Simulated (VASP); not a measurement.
# The band structure of NbTe₂, by element

NbTe₂ (space group P3̄m1, No. 164), with a = 3.670 Å and c = 7.052 Å. Computed with LDA in VASP (9 × 9 × 4 k-points). The size of the dots shows how much of each state lies on each element, as shares of the weight projected on atoms.

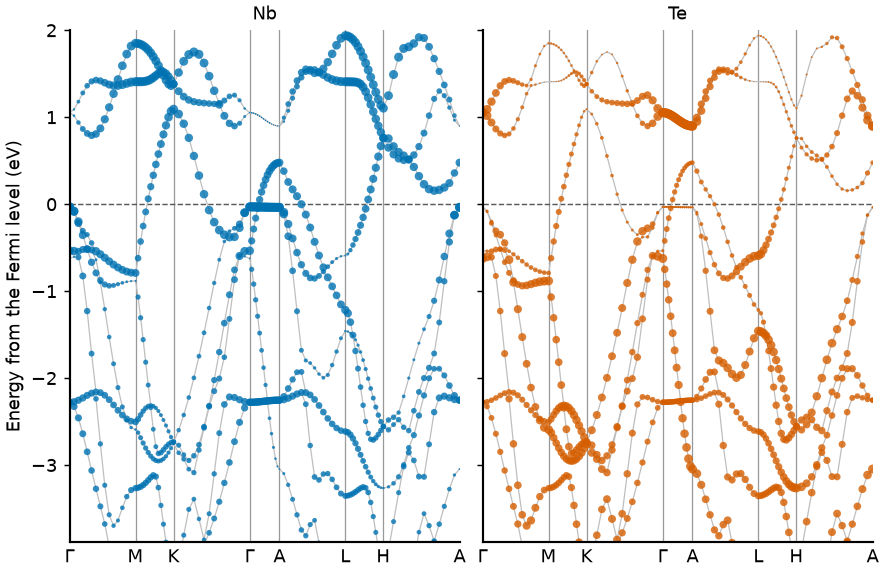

Within 0.3 eV of the Fermi level the states on these lines have 84 % of their weight on Nb and 16 % on Te. No spin–orbit coupling is included, which for Te changes the bands noticeably. Whether NbTe₂ takes this structure at room conditions isn't tested here.

The run (VASP, SCF and bands, LDA, NbTe2, 3 atoms, k-mesh 9×9×4, cutoff 400 eV) took 31 s on 4 MPI ranks of Intel Xeon Platinum 8488C (Sapphire Rapids), shared host.
